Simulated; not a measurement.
**Run report: MoS₂, single-point calculation**

MoS₂ (6 atoms in the cell), computed with DFT PBE, scalar-relativistic, plane waves, PAW, no spin polarisation.

The structure derives from an entry of the Crystallography Open Database. It belongs to a series of runs on one base structure; here: the crystal opened by +1.50 A across the cut.

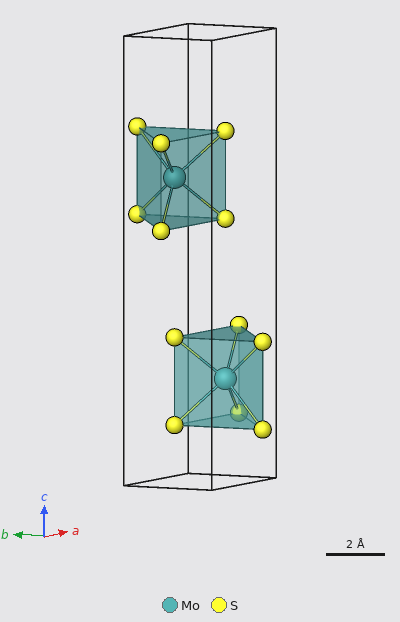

*The structure as given in the input (polyhedral view of the cell of the calculation, set on other vectors, seen at an oblique angle; polyhedra are completed across the faces of the cell). An atom can appear more than once, as a periodic image.*

Input
```yaml
crystal:
  lattice:
    - [-3.1855822414, 0.0, 0.0]
    - [-1.5927911207, -2.7587951469, 0.0]
    - [0.0, 0.0, 16.0104568311]
  atoms:
    - { symbol: Mo, position: [0.3333333333, 0.3333333333, 0.2265778076] }
    - { symbol: Mo, position: [0.6666666667, 0.6666666667, 0.6797334229] }
    - { symbol: S, position: [0.3333333333, 0.3333333333, 0.5821374524] }
    - { symbol: S, position: [0.6666666667, 0.6666666667, 0.1289818372] }
    - { symbol: S, position: [0.3333333333, 0.3333333333, 0.7773293933] }
    - { symbol: S, position: [0.6666666667, 0.6666666667, 0.324173778] }
basis:
  ecutwfc: 420
kpoints:
  mp_grid: { grid: [10, 10, 2] }
hamiltonian:
  xc: pbe
scf:
  occupations: { method: gaussian, width: 0.05 }
output:
  forces: true
  stress: true
  eigenvalues: true
  write_density: true
  write_potential: true
  elf: true
  volumetric_format: npy
```

Launched with:
```bash
dft run input.yaml --threads 2 --pin off --max-ram 5120MiB --backend cpu --events-out ev --progress --plain --runs-dir out
```

Output
```
Engine: dft, x86_64-unknown-linux-gnu
Pseudopotentials: kind: paw
Pseudopotential: Mo, paw, valence charge 14, recommended cutoff 420 eV (normal), Mo.paw
Pseudopotential: S, paw, valence charge 6, recommended cutoff 420 eV (normal), S.paw
Functional definition: PBE
  parameter kappa = 0.804
  parameter beta = 0.06672455060314922
  exchange = pbe_x(kappa = kappa, mu = beta*pi^2/3)
  correlation = pbe_c(beta = beta)
Crystal: 6 atoms, lattice volume = 140.706 Å³
Basis set: ecut = 420 eV, 2753 PW (Γ), exchange–correlation on 48×48×216 points (8 copies of the dense FFT grid, shifted against one another)
Bands: 32, of which v1, the nominal top of the filled ones, is band 26 counted from 1 (25 counted from 0)
Symmetry: 12 space group operations
Space group: P-3m1 (ITA 164), of the structure as read, at distance tolerance 5.2e-5 Å
k-points: 28 of 200
Non-local potential: Mo, projectors of the file, l = 0: 3, l = 1: 2, l = 2: 2, l = 3: 1
Non-local potential: S, projectors of the file, l = 0: 2, l = 1: 2, l = 2: 2
PAW form: soft (Blöchl's): semilocal exchange-correlation on the pseudo side does not see the compensation charge
PAW one-centre angular grid: Mo, 590 points (default); XC on 64 Gauss nodes
PAW one-centre angular grid: S, 110 points (default); XC on 64 Gauss nodes
Initial density: superposition of atomic densities (neutral atoms: chi_scale 0, normalization atom), corrected by the library's trained network
Initial wavefunctions: pseudopotential atomic-orbital guess
Functional: x = pbe(κ = 0.804, μ = 0.2195149727645171), c = pbe(β = 0.06672455060314922)
SCF iter   1: F=—  HF=-13525.625400 eV  |F-HF|=—  |Δ(HF+E_count)|=         —  Δρ=4.83e-3  dr2=2.98e-2  ethr=1.77e-3  ⟨swp⟩=8.4  Hψ=4506  notcnv=0
preconditioner: auto → Resta (q_TF=auto, 2.311 Å⁻¹)  ε∞=7.0  [insulator: Δε(μ)=1.615 eV  Ē_g=7.647 eV  σ=0.050 eV  W_gap=1.00  n_scr=28 (ndim 8)  ℏωp=18.8 eV  f_vac=0.241  D(μ)=0.00/eV (n_scr^D=0)  ε∞_Penn≈7.0]
SCF iter   2: F=—  HF=-13525.632692 eV  |F-HF|=—  |Δ(HF+E_count)|=   7.29e-3  Δρ=2.70e-3  dr2=3.23e-3  ethr=5.72e-5  ⟨swp⟩=2.0  Hψ=1379  notcnv=0  defer=24
SCF iter   3: F=—  HF=-13525.636746 eV  |F-HF|=—  |Δ(HF+E_count)|=   4.05e-3  Δρ=1.31e-3  dr2=1.14e-3  ethr=6.20e-6  ⟨swp⟩=2.1  Hψ=1247  notcnv=0  defer=24
SCF iter   4: F=—  HF=-13525.638118 eV  |F-HF|=—  |Δ(HF+E_count)|=   1.37e-3  Δρ=3.21e-4  dr2=3.80e-4  ethr=2.19e-6  ⟨swp⟩=2.0  Hψ=1269  notcnv=0  defer=24
SCF iter   5: F=—  HF=-13525.638078 eV  |F-HF|=—  |Δ(HF+E_count)|=   3.93e-5  Δρ=9.77e-5  dr2=3.37e-5  ethr=7.31e-7  ⟨swp⟩=2.0  Hψ=1148  notcnv=0  defer=24
SCF iter   6: F=—  HF=-13525.638147 eV  |F-HF|=—  |Δ(HF+E_count)|=   6.87e-5  Δρ=2.85e-5  dr2=3.92e-6  ethr=6.49e-8  ⟨swp⟩=2.0  Hψ=1231  notcnv=0  defer=24
SCF iter   7: F=—  HF=-13525.638147 eV  |F-HF|=—  |Δ(HF+E_count)|=   1.25e-7  Δρ=1.05e-5  dr2=5.19e-7  ethr=7.55e-9  ⟨swp⟩=2.0  Hψ=1281  notcnv=0  defer=24
SCF iter   8: F=-13525.638147 eV  HF=-13525.638147 eV  |F-HF|=6.11e-8  |Δ(HF+E_count)|=   9.25e-8  Δρ=3.08e-6  dr2=6.70e-8  ethr=1.92e-10  ⟨swp⟩=14.7  Hψ=7329  notcnv=0
SCF 1 converged in 8 iterations: F = -13525.638147 eV  dr2 = 6.70e-8
  greatest PAW one-centre occupation: 0.998 electrons in one spin orbital (limit 2), on the Mo atom at site 1 (counted from 0), in its partial waves of l = 0
WARN: The input density's exchange-correlation potential varies sharply where the density is thin. Do not read a vacuum level from v_tot or v_xc, or from such a field of the output density. On a cell that repeats whose density bears no net charge and no dipole along the vacuum's axis use v_es (v_loc + v_h of the components); under efield.dipole_correction with no amplitude use v_es + v_field, which holds any external_charges[].barrier, or the levels of the report's work_function block, which leave it out; under a non-zero efield.amplitude the vacuum is tilted and has no level; on a cell that repeats and bears such a dipole with no correction it is tilted too, and efield.dipole_correction with no amplitude gives each side of its ramp a level where efield: is served; in a cell that repeats whose density bears a net charge (total_charge, or a fill off its count) it is curved and has none; of a slab under crystal.periodic whose density bears no net charge use v_es, which has a level on each side, short of where the two are joined; of another it falls or rises all the way out and has none; of a slab beside external_charges read slab_vacuum_level instead, which it has where they leave it neutral. The grid or the basis barely resolves most such structure, and the values can differ between equally converged runs; as a rule a tighter scf.convergence.dr2_threshold does not remove it. Where the density itself ripples (under the LDA too) a higher basis.ecutwfc lessens it. The files hold the spikes' plane waves up to the density's cutoff. Files: v_tot and the like, and their columns of v_z.tsv (output.write_potential); v_xc and the like, and their columns of v_comp_z.tsv (output.write_potential_components); where files of the output density stand in their place, no point of their own thin density is over the threshold below, and this is of outcome.potential() and, of a run that writes arrays (npy), the arrays of these names. Measured: with its Gaussian average of σ = 0.25 Å subtracted twice, the exchange-correlation potential is over 0.1 eV at 343 of the grid points where the equally averaged density (valence and model cores) is under 1e-3 e/Å³, and 0.896 eV at the most among them, at an averaged density of 1.0e-3 e/Å³. See output.write_potential in the manual, Limitations
SCF converged after 8 iterations
Free energy (F): -13525.638147 eV
Harris-Foulkes:  -13525.638147 eV  (|F-HF|=6.11e-8)
Internal energy: -13525.638147 eV  (E = F + TS)
E sigma→0 (E₀):  -13525.638147 eV
Fermi energy:    7.348102 eV
--- Per-component energies (eV) ---
  E_band       = -511.500238
  E_kinetic    = 1309.731477
  E_local      = -7333.155034  (includes V_loc(G=0)·N_el)
  E_nonlocal   = 398.124891
  E_hartree    = 3114.511787
  E_xc         = -756.064770
  E_vxc        = -808.680090  (∫ρ·V_xc dr)
  E_paw        = -8802.937775  (= ΣΔE_a)
  E_vpaw       = -306.531802  (= ΣTr[D̂ρ^β])
  E_aug_tail   = 0.000085  (compensation charges beyond the density's cutoff)
  E_ewald      = -1455.848808
  E_smearing   = -0.000000  (= −TS)
  E_closure    = -0.000000  (closes the sum)
  Σ components = -13525.638147   (vs F -13525.638147, Δ=0.00e0)
--- Forces (eV/Å), atoms counted from 1 ---
  atom   1  Mo     0.00000000    -0.00000000    -0.00228146
  atom   2  Mo    -0.00000000     0.00000000     0.00228146
  atom   3  S     -0.00000000     0.00000000     0.00365384
  atom   4  S      0.00000000    -0.00000000     0.00185077
  atom   5  S      0.00000000     0.00000000    -0.00185077
  atom   6  S     -0.00000000    -0.00000000    -0.00365384
  max |Σ_I F_I| component: 9.25e-18 eV/Å
--- Stress (GPa, compression-positive) ---
       -0.048372       0.000000       0.000000
        0.000000      -0.048372      -0.000000
        0.000000       0.000000      -0.021389
  P = ⅓ Tr σ = -0.0394 GPa (-0.394 kbar)
--- Band table (eV; the first three rows and the last of 28) ---
  k-point 0: bands = ["-54.4959", "-54.4959", "-28.6301", "-28.6301", "-28.4264", "-28.4264", "-28.4264", "-28.4264", "-7.7034", "-7.6892", "-6.4050", "-6.3791", "0.7286", "0.8448", "3.7695", "3.7695", "3.7699", "3.7699", "4.4156", "4.8171", "4.8722", "4.8722", "4.8738", "4.8738", "6.2551", "6.5351", "9.1295", "9.1295", "9.1308", "9.1308", "9.3743", "9.3743"]
  k-point 1: bands = ["-54.4959", "-54.4959", "-28.6301", "-28.6301", "-28.4264", "-28.4264", "-28.4264", "-28.4264", "-7.7029", "-7.6898", "-6.4039", "-6.3802", "0.7382", "0.8341", "3.7695", "3.7695", "3.7699", "3.7699", "4.4653", "4.7517", "4.8723", "4.8723", "4.8737", "4.8737", "6.3142", "6.4933", "9.1295", "9.1295", "9.1308", "9.1308", "9.3746", "9.3746"]
  k-point 2: bands = ["-54.4924", "-54.4924", "-28.6230", "-28.6230", "-28.4624", "-28.4624", "-28.4346", "-28.4346", "-7.5576", "-7.5435", "-6.3444", "-6.3199", "0.8940", "1.0092", "3.4514", "3.4526", "3.9010", "3.9215", "3.9223", "4.0786", "4.6451", "4.6470", "5.1700", "5.3648", "6.2035", "6.4170", "8.9461", "8.9690", "8.9786", "9.0706", "9.2120", "9.2218"]
  k-point 27: bands = ["-54.4550", "-54.4550", "-28.7183", "-28.7183", "-28.6372", "-28.6372", "-28.5481", "-28.5481", "-5.6205", "-5.6181", "-5.5175", "-5.5152", "1.0695", "1.0777", "1.5696", "1.5803", "2.5764", "2.5822", "2.9092", "2.9310", "3.4050", "3.4404", "4.3431", "4.3660", "6.2368", "6.2484", "8.1656", "8.1732", "9.4176", "9.5172", "9.7419", "9.7757"]
```

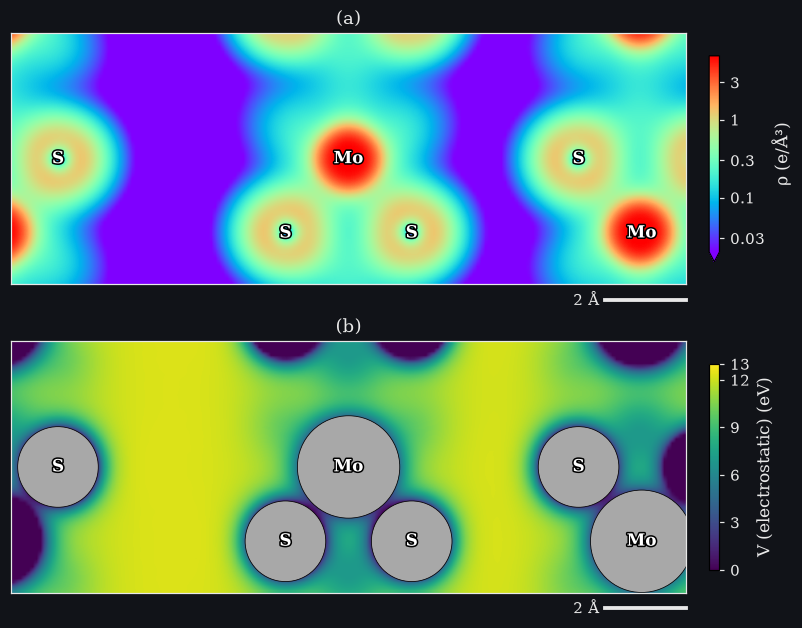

*(a) valence electron density; (b) electrostatic potential (local pseudopotential plus Hartree) felt by an electron on the (110) plane of the conventional cell. Grey discs, where drawn, cover atomic cores.*

Atoms in the plane: Mo and S. Mo–S (2.41 Å): ρ is about 0.6 e/Å³ halfway. The density dies away to nearly zero in the voids. Outside the cores the potential energy rises away from the atoms and is highest about 2.6 Å from the nearest atoms; outside the discs it spans about 12 eV, and its zero is arbitrary. In a PAW calculation such maps are meaningful between the atoms, not at the nuclei.

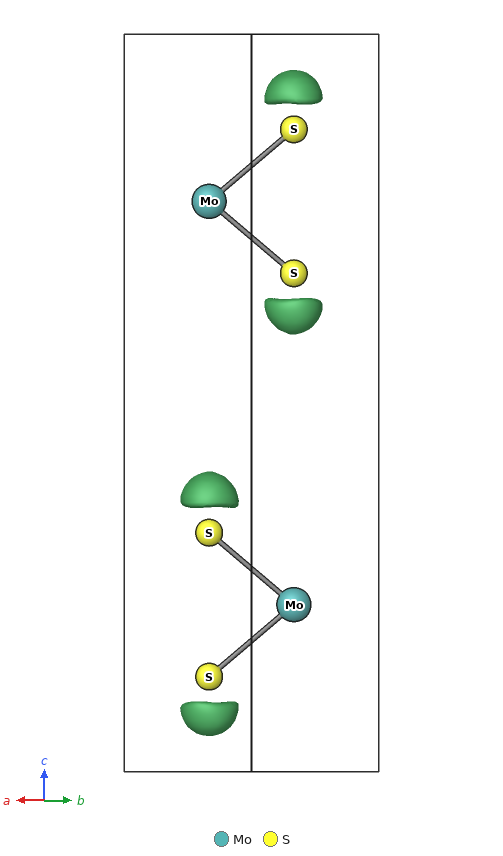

*Isosurface of the electron localisation function at 0.9 (green), seen along [110]. Only the valence region is drawn (cores and ρ < 0.01 e/Å³ removed). Sticks mark near contacts. The outline is the cell set on symmetry axes.*

Along the contacts the grid gives the following. Mo–S (2.41 Å): the ELF is about 0.45 at the midpoint.

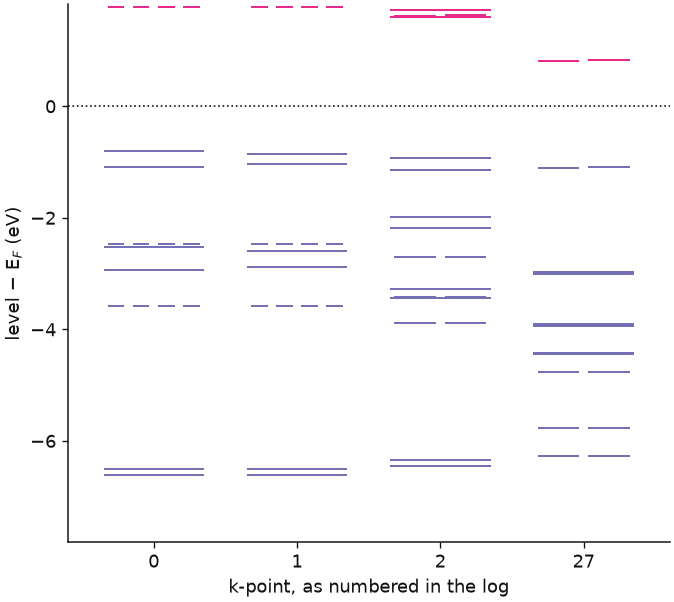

*Kohn–Sham levels near the Fermi level (dotted) at the few k-points that the log prints; levels within 0.02 eV of each other stand side by side.*

Among these points the highest filled and lowest empty levels are 1.63 eV apart, which is the gap on the mesh.

Key numbers

```tsv
quantity	value
outcome	converged
space group (tolerance 0.01 Å)	P-3m1 (164)
electrons treated	52
free energy	−13525.6381 eV
Fermi energy	7.348 eV
gap on the k-point mesh	1.63 eV
pressure	−0.04 GPa
largest force (length of the vector)	0.004 eV/Å
hardware	2 threads of Oxide Virtual Turin-like (Zen 5), 32 GiB of memory available, shared host
wall time	2.5 s (CPU time 4.7 s)
peak memory	0.5 GiB
```

Remarks

The program warns: the exchange-correlation potential is rough where the density is thin.
